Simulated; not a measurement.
# Optical response of CdS

Greenockite (CdS) in the hexagonal space group P6₃mc, a = 4.150 Å and c = 6.737 Å. The run used PBE, for independent particles, on a mesh of 9 × 9 × 4 k-points, with Gaussian lines of 0.25 eV full width.

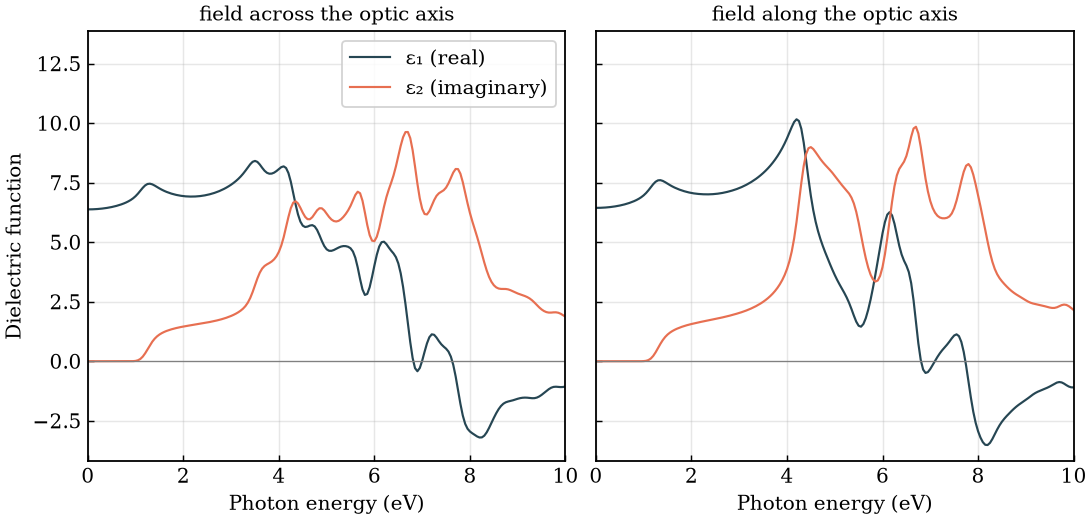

With the ions held still, the dielectric constant at zero frequency is 6.38 with the field across the optic axis; its root, 2.53, is the refractive index between the lattice vibrations and the gap. ε₂ is largest at 6.7 eV, where it reaches 9.63, with further clear peaks at 4.3, 5.7 and 7.7 eV. ε₁ first turns negative at 6.8 eV. With the field along the optic axis, ε₁ starts from 6.44 (an index of 2.54). ε₂ is largest at 6.7 eV, where it reaches 9.85, with further clear peaks at 4.5 and 7.8 eV. ε₁ first turns negative at 6.8 eV. The smallest vertical gap on the mesh is 1.20 eV.

Weak waves in the curves can still stem from the k-mesh. The attraction between electron and hole is left out; it would move strength to lower energies. Local fields are left out too. Since PBE tends to underestimate gaps, a measured spectrum probably starts at higher energy, and what the run absorbs below the true gap is an error of the functional.

Unless a measurement is named, the values are calculated.

The run (SCF and optical response, PBE, CdS, 4 atoms, k-mesh 6×6×4, cutoff 420 eV, dense mesh 9×9×4) took 58 s on 4 threads of Arm Neoverse V1, shared host.
